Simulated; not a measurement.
# Run report: C13O, single-point calculation

The run: single-point calculation of C13O (slab, 14 atoms in the cell). Method and program: DFT PBE, scalar-relativistic, plane waves, PAW, PAW set soft_1, no spin polarisation.

The structure derives from a Materials Project entry. Figures and captions count atoms from 1; the log counts them from 0 in places.

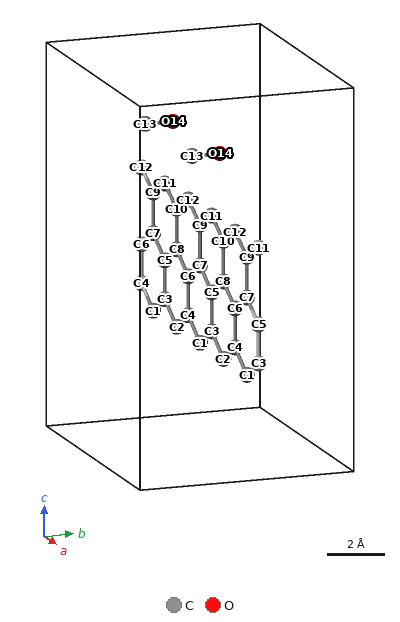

The structure (ball-and-stick view of the 2 repeat of the cell, with the vacuum cut short, seen slightly off an axis; neighbours outside the cell are drawn fainter; atoms are numbered from 1 in the order of the input). An atom can appear more than once, as a periodic image.

**Input**
```yaml
crystal:
  lattice:
    - [4.9326910638, 0.0, 0.0]
    - [0.0, 8.5222964206, 0.0]
    - [0.0, 0.0, 22.9416054]
  atoms:
    - { symbol: C, position: [0.0, 0.0, 0.1743557144] }
    - { symbol: C, position: [0.5, 0.0, 0.1743557144] }
    - { symbol: C, position: [0.25, 0.0, 0.2053898385] }
    - { symbol: C, position: [0.75, 0.0, 0.2053898385] }
    - { symbol: C, position: [0.25, 0.0, 0.2674580867] }
    - { symbol: C, position: [0.75, 0.0, 0.2674580867] }
    - { symbol: C, position: [0.0, 0.0, 0.2977124358] }
    - { symbol: C, position: [0.5, 0.0, 0.2977124358] }
    - { symbol: C, position: [0.0, 0.0, 0.3626190224] }
    - { symbol: C, position: [0.5, 0.0, 0.3626190224] }
    - { symbol: C, position: [0.25, 0.0, 0.3897549994] }
    - { symbol: C, position: [0.75, 0.0, 0.3897549994] }
    - { symbol: C, position: [0.125, 0.9389835821, 0.480419971] }
    - { symbol: O, position: [0.125, 1.0610164179, 0.480419971] }
basis:
  ecutwfc: 420
kpoints:
  mp_grid: { grid: [6, 3, 1] }
hamiltonian:
  xc: pbe
  pseudopotentials: { kind: paw, paw: { folder: soft_1 } }
scf:
  occupations: { method: gaussian, width: 0.1 }
output:
  forces: true
  eigenvalues: true
  write_density: true
  write_potential: true
  elf: true
  volumetric_format: npy
efield:
  axis: 3
  dipole_correction: true
  ramp_width: 0.04
```

Run as:
```bash
dft run input.yaml --threads 1 --pin off --max-ram 3072MiB --backend cpu --events-out ev --progress --plain --runs-dir out
```

**Log**
```
Engine: dft, x86_64-unknown-linux-gnu
Pseudopotentials: kind: paw
Pseudopotential: C, paw, valence charge 4, recommended cutoff 420 eV (normal), [file]
Pseudopotential: O, paw, valence charge 6, recommended cutoff 420 eV (normal), [file]
Functional definition: PBE
  parameter kappa = 0.804
  parameter beta = 0.06672455060314922
  exchange = pbe_x(kappa = kappa, mu = beta*pi^2/3)
  correlation = pbe_c(beta = beta)
Crystal: 14 atoms, lattice volume = 964.416 Å³
Basis set: ecut = 420 eV, 18909 PW (Γ), exchange–correlation on 72×120×320 points (8 copies of the dense FFT grid, shifted against one another)
Bands: 43, of which v1, the nominal top of the filled ones, is band 29 counted from 1 (28 counted from 0)
Symmetry: 1 space group operations
Space group: P1 (ITA 1), of the structure as read, at distance tolerance 9.9e-5 Å
k-points: 10 of 18 (time reversal used)
Non-local potential: C, projectors of the file, l = 0: 2, l = 1: 2, l = 2: 1
Non-local potential: O, projectors of the file, l = 0: 2, l = 1: 2, l = 2: 1
PAW form: soft (Blöchl's): semilocal exchange-correlation on the pseudo side does not see the compensation charge
PAW one-centre angular grid: C, 110 points (default); XC on 64 Gauss nodes
PAW one-centre angular grid: O, 110 points (default); XC on 64 Gauss nodes
Initial density: superposition of atomic densities (neutral atoms: chi_scale 0, normalization atom)
Initial wavefunctions: pseudopotential atomic-orbital guess
Functional: x = pbe(κ = 0.804, μ = 0.2195149727645171), c = pbe(β = 0.06672455060314922)
SCF iter   1: F=—  HF=-3821.531271 eV  |F-HF|=—  |Δ(HF+E_count)|=         —  Δρ=4.87e-2  dr2=2.51e1  ethr=3.10e-3  p=-0.000 e·Å  D=-8.62e-8 V/Å  ΔV_dip=0.00 eV  dr2_dipole=1.87e0  V_vac-E_F(+/−)=8.63/8.63 eV  ⟨swp⟩=11.0  Hψ=2598  notcnv=0  defer=37
efield: sawtooth ramp at fractional position 0.8074 (placed from the atoms, in the widest stretch of the axis that holds none; the zero of the levels goes with the place), width 0.0400; the density the first Hamiltonian is built on has a dipole p = -0.000 e·Å; the dipole correction subtracts the counter field D = -8.62e-8 V/Å, which shifts the + side's vacuum level by +0.00 eV against the − side's; the planar-averaged density in the ramp window peaks in size at 2.9e-7 e/Å³
preconditioner: auto → LDOS  [metal: Δε(μ)=0.032 eV  Ē_g=13.276 eV  σ=0.100 eV  W_gap=0.17  n_scr=94 (ndim 8)  ℏωp=8.8 eV  f_vac=0.764  D(μ)=11.33/eV (n_scr^D=38)  β→1.0]
SCF iter   2: F=—  HF=-3814.199985 eV  |F-HF|=—  |Δ(HF+E_count)|=    7.33e0  Δρ=1.78e-2  dr2=3.84e0  ethr=3.10e-3  p=0.584 e·Å  D=1.10e-1 V/Å  ΔV_dip=-2.52 eV  dr2_dipole=1.07e-1  V_vac-E_F(+/−)=4.80/7.32 eV  ⟨swp⟩=4.3  Hψ=1134  notcnv=0  defer=76
SCF iter   3: F=—  HF=-3814.005456 eV  |F-HF|=—  |Δ(HF+E_count)|=   1.95e-1  Δρ=7.30e-3  dr2=1.46e0  ethr=3.10e-3  p=0.337 e·Å  D=6.33e-2 V/Å  ΔV_dip=-1.45 eV  dr2_dipole=1.71e-1  V_vac-E_F(+/−)=5.69/7.14 eV  ⟨swp⟩=4.0  Hψ=927  notcnv=0  defer=63
SCF iter   4: F=—  HF=-3813.925450 eV  |F-HF|=—  |Δ(HF+E_count)|=   8.00e-2  Δρ=5.36e-3  dr2=6.00e-1  ethr=2.51e-3  p=0.355 e·Å  D=6.67e-2 V/Å  ΔV_dip=-1.53 eV  dr2_dipole=6.51e-2  V_vac-E_F(+/−)=5.32/6.85 eV  ⟨swp⟩=2.4  Hψ=462  notcnv=0  defer=61
SCF iter   5: F=—  HF=-3813.894421 eV  |F-HF|=—  |Δ(HF+E_count)|=   3.10e-2  Δρ=4.42e-3  dr2=4.06e-1  ethr=1.04e-3  p=0.342 e·Å  D=6.41e-2 V/Å  ΔV_dip=-1.47 eV  dr2_dipole=4.42e-2  V_vac-E_F(+/−)=5.16/6.63 eV  ⟨swp⟩=3.0  Hψ=530  notcnv=0  defer=59
SCF iter   6: F=—  HF=-3813.863527 eV  |F-HF|=—  |Δ(HF+E_count)|=   3.09e-2  Δρ=3.26e-3  dr2=1.89e-1  ethr=7.00e-4  p=0.312 e·Å  D=5.85e-2 V/Å  ΔV_dip=-1.34 eV  dr2_dipole=1.97e-2  V_vac-E_F(+/−)=5.08/6.42 eV  ⟨swp⟩=2.0  Hψ=442  notcnv=0  defer=59
SCF iter   7: F=—  HF=-3813.847777 eV  |F-HF|=—  |Δ(HF+E_count)|=   1.58e-2  Δρ=1.51e-3  dr2=4.39e-2  ethr=3.26e-4  p=0.281 e·Å  D=5.28e-2 V/Å  ΔV_dip=-1.21 eV  dr2_dipole=4.58e-3  V_vac-E_F(+/−)=5.04/6.25 eV  ⟨swp⟩=2.0  Hψ=455  notcnv=0  defer=59
SCF iter   8: F=—  HF=-3813.846173 eV  |F-HF|=—  |Δ(HF+E_count)|=   1.60e-3  Δρ=6.48e-4  dr2=5.33e-3  ethr=7.56e-5  p=0.277 e·Å  D=5.20e-2 V/Å  ΔV_dip=-1.19 eV  dr2_dipole=6.58e-5  V_vac-E_F(+/−)=5.04/6.23 eV  ⟨swp⟩=1.8  Hψ=484  notcnv=0  defer=60
SCF iter   9: F=—  HF=-3813.846300 eV  |F-HF|=—  |Δ(HF+E_count)|=   1.27e-4  Δρ=3.99e-4  dr2=2.38e-3  ethr=9.18e-6  p=0.283 e·Å  D=5.31e-2 V/Å  ΔV_dip=-1.22 eV  dr2_dipole=8.41e-5  V_vac-E_F(+/−)=5.05/6.27 eV  ⟨swp⟩=2.1  Hψ=608  notcnv=0  defer=60
SCF iter  10: F=—  HF=-3813.846134 eV  |F-HF|=—  |Δ(HF+E_count)|=   1.66e-4  Δρ=1.58e-4  dr2=3.30e-4  ethr=4.10e-6  p=0.286 e·Å  D=5.36e-2 V/Å  ΔV_dip=-1.23 eV  dr2_dipole=6.88e-9  V_vac-E_F(+/−)=5.06/6.29 eV  ⟨swp⟩=2.8  Hψ=596  notcnv=0  defer=60
SCF iter  11: F=—  HF=-3813.846178 eV  |F-HF|=—  |Δ(HF+E_count)|=   4.40e-5  Δρ=6.66e-5  dr2=6.71e-5  ethr=5.69e-7  p=0.288 e·Å  D=5.40e-2 V/Å  ΔV_dip=-1.24 eV  dr2_dipole=1.30e-7  V_vac-E_F(+/−)=5.06/6.30 eV  ⟨swp⟩=2.8  Hψ=641  notcnv=0  defer=60
SCF iter  12: F=—  HF=-3813.846338 eV  |F-HF|=—  |Δ(HF+E_count)|=   1.60e-4  Δρ=2.34e-5  dr2=7.38e-6  ethr=1.16e-7  p=0.288 e·Å  D=5.39e-2 V/Å  ΔV_dip=-1.24 eV  dr2_dipole=1.83e-8  V_vac-E_F(+/−)=5.07/6.30 eV  ⟨swp⟩=2.6  Hψ=599  notcnv=0  defer=60
SCF iter  13: F=—  HF=-3813.846344 eV  |F-HF|=—  |Δ(HF+E_count)|=   6.43e-6  Δρ=1.22e-5  dr2=2.25e-6  ethr=1.27e-8  p=0.287 e·Å  D=5.39e-2 V/Å  ΔV_dip=-1.24 eV  dr2_dipole=1.67e-11  V_vac-E_F(+/−)=5.07/6.30 eV  ⟨swp⟩=2.3  Hψ=638  notcnv=0  defer=60
SCF iter  14: F=—  HF=-3813.846346 eV  |F-HF|=—  |Δ(HF+E_count)|=   1.36e-6  Δρ=4.68e-6  dr2=3.17e-7  ethr=3.87e-9  p=0.287 e·Å  D=5.38e-2 V/Å  ΔV_dip=-1.23 eV  dr2_dipole=2.98e-9  V_vac-E_F(+/−)=5.07/6.30 eV  ⟨swp⟩=2.8  Hψ=595  notcnv=0  defer=60
SCF iter  15: F=-3813.846346 eV  HF=-3813.846346 eV  |F-HF|=7.92e-8  |Δ(HF+E_count)|=   4.08e-7  Δρ=1.47e-6  dr2=3.31e-8  ethr=1.72e-10  p=0.287 e·Å  D=5.38e-2 V/Å  ΔV_dip=-1.23 eV  dr2_dipole=6.28e-10  V_vac-E_F(+/−)=5.07/6.30 eV  ⟨swp⟩=33.3  Hψ=4967  notcnv=0
SCF 1 converged in 15 iterations: F = -3813.846346 eV  dr2 = 3.31e-8
  greatest PAW one-centre occupation: 0.906 electrons in one spin orbital (limit 2), on the O atom at site 13 (counted from 0), in its partial waves of l = 0
```

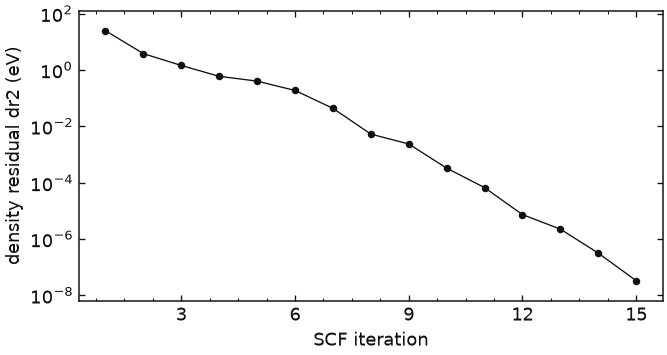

Convergence of the self-consistent field: density residual dr2 against the SCF iteration. The residual falls at every step.

```
WARN: The output density's exchange-correlation potential varies sharply where the density is thin. Do not read a vacuum level from v_tot or v_xc, or from such a field of the output density. On a cell that repeats whose density bears no net charge and no dipole along the vacuum's axis use v_es (v_loc + v_h of the components); under efield.dipole_correction with no amplitude use v_es + v_field, which holds any external_charges[].barrier, or the levels of the report's work_function block, which leave it out; under a non-zero efield.amplitude the vacuum is tilted and has no level; on a cell that repeats and bears such a dipole with no correction it is tilted too, and efield.dipole_correction with no amplitude gives each side of its ramp a level where efield: is served; in a cell that repeats whose density bears a net charge (total_charge, or a fill off its count) it is curved and has none; of a slab under crystal.periodic whose density bears no net charge use v_es, which has a level on each side, short of where the two are joined; of another it falls or rises all the way out and has none; of a slab beside external_charges read slab_vacuum_level instead, which it has where they leave it neutral. The grid or the basis barely resolves most such structure, and the values can differ between equally converged runs; as a rule a tighter scf.convergence.dr2_threshold does not remove it. Where the density itself ripples (under the LDA too) a higher basis.ecutwfc lessens it. The files hold the spikes' plane waves up to the density's cutoff. Files: v_tot_of_output_density and the like, and their columns of v_z.tsv (output.write_potential); v_xc_of_output_density and the like, and their columns of v_comp_z.tsv (output.write_potential_components). Measured: with its Gaussian average of σ = 0.25 Å subtracted twice, the exchange-correlation potential is over 0.1 eV at 2983 of the grid points where the equally averaged density (valence and model cores) is under 1e-3 e/Å³, and 1.28 eV at the most among them, at an averaged density of 1.1e-5 e/Å³. The input density's (outcome.potential() and, of a run that writes arrays, v_tot and v_xc) is over 0.1 eV, so measured, at 3136 points of its own thin density, 1.11 eV at the most. See output.write_potential in the manual, Limitations
SCF converged after 15 iterations
Free energy (F): -3813.846346 eV
Harris-Foulkes:  -3813.846346 eV  (|F-HF|=7.92e-8)
Internal energy: -3813.786326 eV  (E = F + TS)
E sigma→0 (E₀):  -3813.816336 eV
Entropy (-TS):   -0.060020 eV (-4.287 meV/atom)
Fermi energy:    -3.985492 eV
Dipole field:    D = 0.053767 V/Å  (p = 0.286560 e·Å, saw-weighted, corrected)
Work function:   Φ+ = 5.0689 eV   Φ− = 6.3024 eV
Levels:          The Fermi level and band energies are counted from a zero that moves with the ramp; work functions are not
--- Per-component energies (eV) ---
  E_band       = -731.241270
  E_kinetic    = 1289.732715
  E_local      = -18896.310565  (includes V_loc(G=0)·N_el)
  E_nonlocal   = 369.062084
  E_hartree    = 8738.240310
  E_xc         = -669.477110
  E_vxc        = -825.734001  (∫ρ·V_xc dr)
  E_paw        = -1463.803993  (= ΣΔE_a)
  E_vpaw       = -145.226967  (= ΣTr[D̂ρ^β])
  E_aug_tail   = 0.000993  (compensation charges beyond the density's cutoff)
  E_efield     = 0.007704  (sawtooth field / dipole correction)
  E_vefield    = 0.762873  (∫n·V_field dr)
  E_ewald      = 6818.761535
  E_smearing   = -0.060020  (= −TS)
  E_closure    = -0.000000  (closes the sum)
  Σ components = -3813.846346   (vs F -3813.846346, Δ=0.00e0)
--- Forces (eV/Å), atoms counted from 1 ---
  atom   1  C     -0.12006819     0.00559355     1.62259516
  atom   2  C      0.11909871     0.00258420     1.56022325
  atom   3  C      0.04430903    -0.00547799    -3.15579998
  atom   4  C     -0.05573599    -0.00706814    -2.95250521
  atom   5  C      0.11480893    -0.00593047     1.25839343
  atom   6  C     -0.09854078    -0.01552731     1.44213789
  atom   7  C      0.16091443     0.04470457     0.34866637
  atom   8  C     -0.18835568     0.05935630     0.07085498
  atom   9  C     -0.12269138     0.12846964    -0.03846606
  atom  10  C      0.22373422     0.09826831    -0.65171215
  atom  11  C      0.54725412    -0.86474893    -2.17543039
  atom  12  C     -0.27764660    -0.21166709     0.83871182
  atom  13  C      0.04363316   -16.16122565    -0.35124077
  atom  14  O     -0.39071288    16.93262161     2.18360378
  max |Σ_I F_I| component: 4.74e-5 eV/Å
--- Band table (eV; the first three rows and the last of 10) ---
  k-point 0: bands = ["-29.7449", "-22.7647", "-21.1042", "-18.7481", "-18.6023", "-18.5601", "-17.0174", "-16.7279", "-14.9496", "-14.9059", "-14.4202", "-13.1381", "-12.2078", "-11.7932", "-11.1080", "-11.0300", "-10.7645", "-10.1282", "-10.0724", "-9.1227", "-8.8857", "-8.0387", "-7.2849", "-7.0214", "-6.1929", "-6.1308", "-4.7257", "-4.2535", "-4.1712", "-3.8366", "-3.2061", "-3.0188", "-1.8247", "-1.1886", "-0.5379", "0.1114", "0.1250", "0.4177", "0.9304", "1.3507", "1.9516", "2.1295", "2.1697"]
  k-point 1: bands = ["-29.7449", "-22.7647", "-21.1042", "-18.7481", "-18.6023", "-18.5601", "-17.0173", "-16.7279", "-14.9496", "-14.9059", "-14.4202", "-13.1381", "-12.2078", "-11.7932", "-11.1080", "-11.0300", "-10.7647", "-10.1282", "-10.0725", "-9.1229", "-8.8857", "-8.0384", "-7.2850", "-7.0214", "-6.1929", "-6.1307", "-4.7256", "-4.2535", "-4.1709", "-3.8368", "-3.2057", "-3.0189", "-1.8248", "-1.1888", "-0.5408", "0.1206", "0.3891", "0.4596", "1.0621", "1.3428", "1.5842", "1.8604", "2.1960"]
  k-point 2: bands = ["-29.7447", "-22.6437", "-20.9881", "-19.7986", "-18.6387", "-18.3108", "-16.9353", "-16.0611", "-15.5139", "-14.3533", "-13.6016", "-13.1363", "-12.3169", "-11.8669", "-11.5754", "-10.6190", "-10.5870", "-10.4619", "-10.1198", "-9.3574", "-8.9830", "-8.0292", "-7.7746", "-7.3091", "-6.8769", "-5.9936", "-4.7149", "-4.1479", "-4.0985", "-3.8407", "-3.2841", "-3.1671", "-1.5081", "-0.5601", "-0.0328", "0.1056", "0.2819", "0.4633", "1.0765", "1.5160", "2.1098", "2.3026", "2.3369"]
  k-point 9: bands = ["-29.7443", "-21.7169", "-21.6453", "-20.1223", "-19.9962", "-17.8242", "-17.7193", "-14.2295", "-14.0807", "-13.1486", "-13.1285", "-12.9450", "-12.4137", "-12.2143", "-11.8032", "-11.7263", "-10.6433", "-10.5755", "-9.8627", "-9.8173", "-9.4982", "-9.4273", "-8.1963", "-7.7622", "-7.6838", "-5.7673", "-5.6859", "-4.2288", "-4.0132", "-3.9535", "-3.7918", "-1.3506", "-1.1209", "-0.2062", "0.1531", "1.5521", "1.6780", "1.9174", "1.9416", "2.3719", "2.5510", "2.8382", "2.8688"]
```

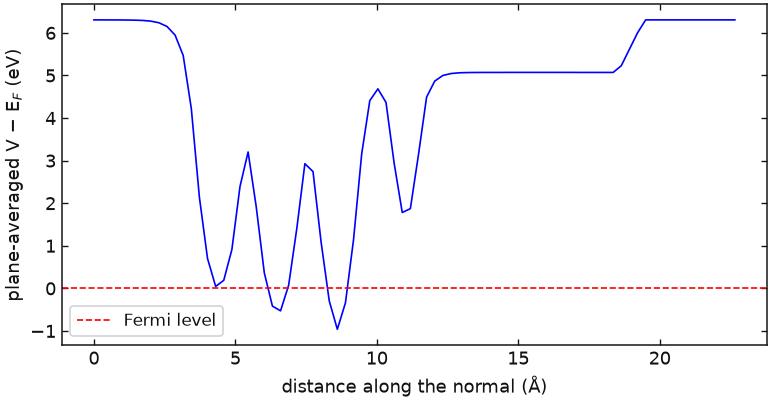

Plane average of the electrostatic potential energy of an electron across the cell, from the Fermi level. The vacuum level lies 5.07 eV above the Fermi level on the upper side and 6.30 eV on the lower.

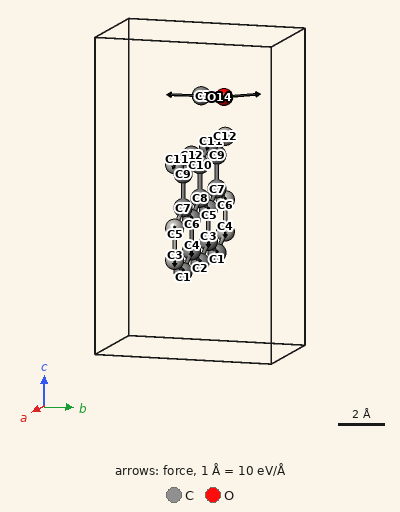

Forces on the atoms as black arrows (ball-and-stick view of the cell of the calculation, with the vacuum cut short, seen slightly off an axis; neighbours outside the cell are drawn fainter; atoms are numbered from 1 in the order of the input); the smallest are left out. The largest act on O14 (17.08 eV/Å); C13 (16.17 eV/Å). The geometry is not a stationary point of this energy.

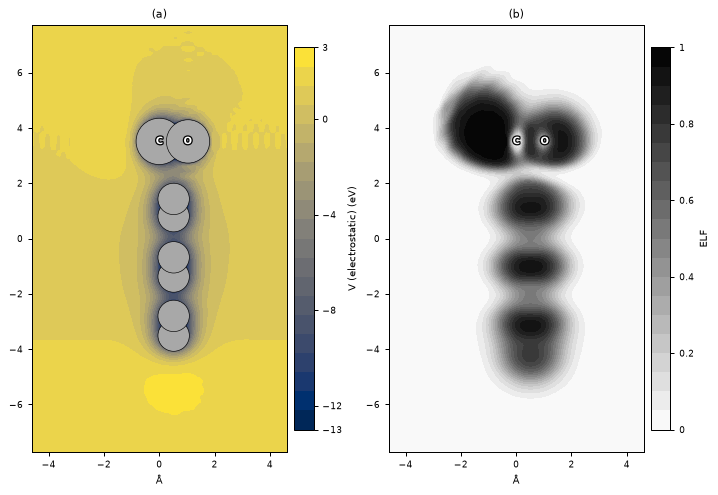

(a) electrostatic potential (local pseudopotential plus Hartree) felt by an electron; (b) ELF on the (100) plane of the calculation cell, a cut from vacuum to vacuum. Grey discs, where drawn, cover atomic cores. The section cuts through C and O sites. C–O (1.04 Å): the ELF peaks at about 0.85 between the atoms (inside overlapping PAW spheres, so only a guide) (a multiple bond by its length, whose ELF region spreads away from the axis). The fields are those of the smooth PAW valence density.

**Summary**

```tsv
quantity	value
outcome	converged
electrons treated	58
free energy	−3813.8463 eV
work function, top face	5.07 eV
work function, bottom face	6.30 eV
Fermi energy	−3.985 eV
gap on the k-point mesh	0.06 eV
work function (upper face)	5.07 eV
largest force (length of the vector)	17.077 eV/Å
hardware	1 thread of AMD EPYC (Zen 5), 32 GiB of memory available, shared host
wall time	19 s
peak memory	0.95 GiB
```

**Remarks**

The program warns: the exchange-correlation potential is rough where the density is thin.
